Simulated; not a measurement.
# Neighbours in LaIn₃, shell by shell

LaIn₃, cubic, space group Pm3̄m (No. 221); a = 4.656 Å. Cell and atoms were relaxed with LDA.

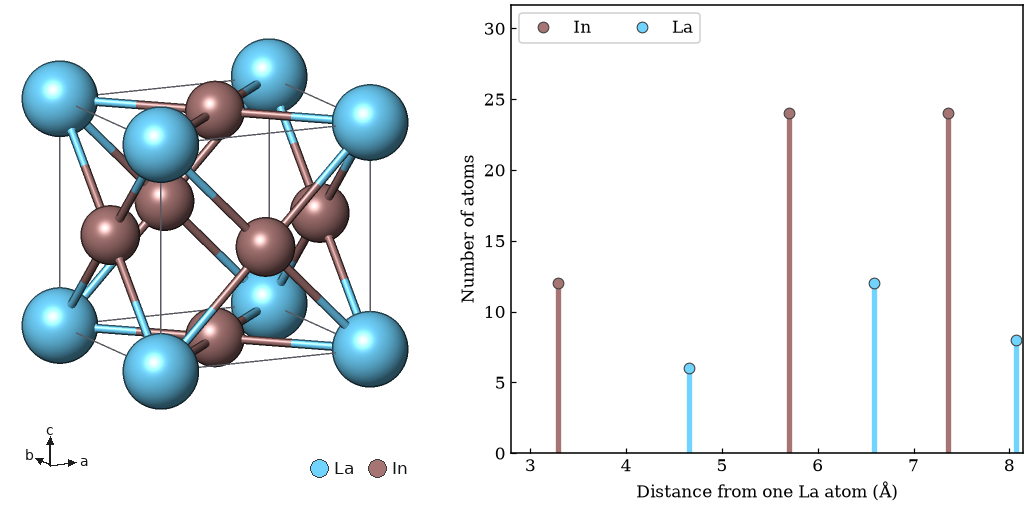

Counting outward from one La, the atoms come in shells: 12 In at 3.29 Å, 6 La at 4.66 Å, 24 In at 5.70 Å and 12 La at 6.58 Å. These are the distances at which a pair distribution function of the crystal peaks. The nearest other La atoms lie 4.66 Å away, 1.41 times as far as the first shell.

| distance (Å) | element | atoms |
| --- | --- | --- |
| 3.292 | In | 12 |
| 4.656 | La | 6 |
| 5.702 | In | 24 |
| 6.585 | La | 12 |
| 7.362 | In | 24 |
| 8.064 | La | 8 |

Run time: 20 s on 1 thread of Intel Xeon Platinum 8488C (Sapphire Rapids), shared host (cell relaxation, LDA, LaIn3, 4 atoms, k-mesh 8×8×8, cutoff 420 eV).
